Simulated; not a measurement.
# Refractive index and extinction of GaAs

GaAs in the cubic space group F4̄3m, with a = 5.654 Å. The run used r²SCAN, for independent particles, on a mesh of 10 × 10 × 10 k-points with the bands interpolated in between, with Gaussian lines of 0.17 eV full width. The curves follow from the dielectric function.

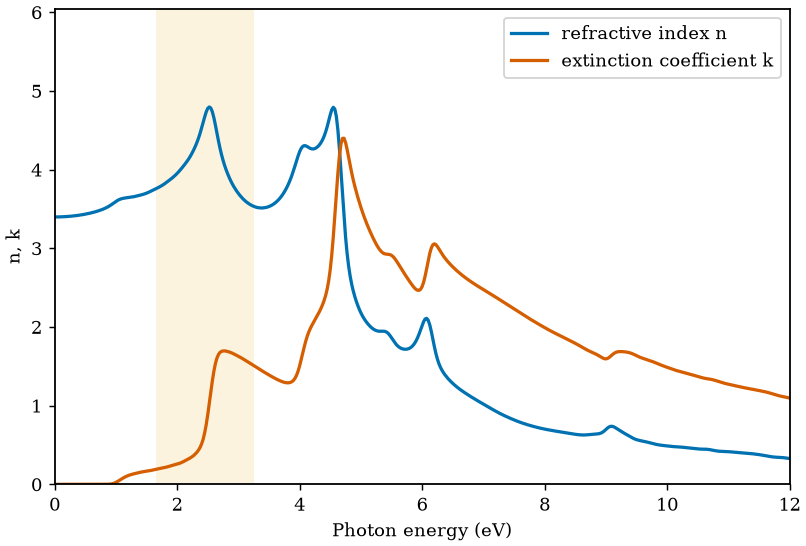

k, which sets how fast the wave dies away, is largest at 4.7 eV (4.40). Past its maximum n falls steeply while k is large: the anomalous dispersion of a strong absorption band. Visible light is shaded.

The attraction between electron and hole is left out; it would move strength to lower energies. Local fields are left out too. r²SCAN as a rule gives too small a gap, so direct absorption probably starts at a higher energy in the real crystal.

Unless a measurement is named, the values are calculated.

The run (SCF, optical response and bands, r2SCAN, GaAs, 2 atoms, k-mesh 7×7×7, cutoff 500 eV, dense mesh 10×10×10) took 11 s on 4 threads of Intel Xeon Platinum 8375C at 2.90GHz (Ice Lake), shared host.
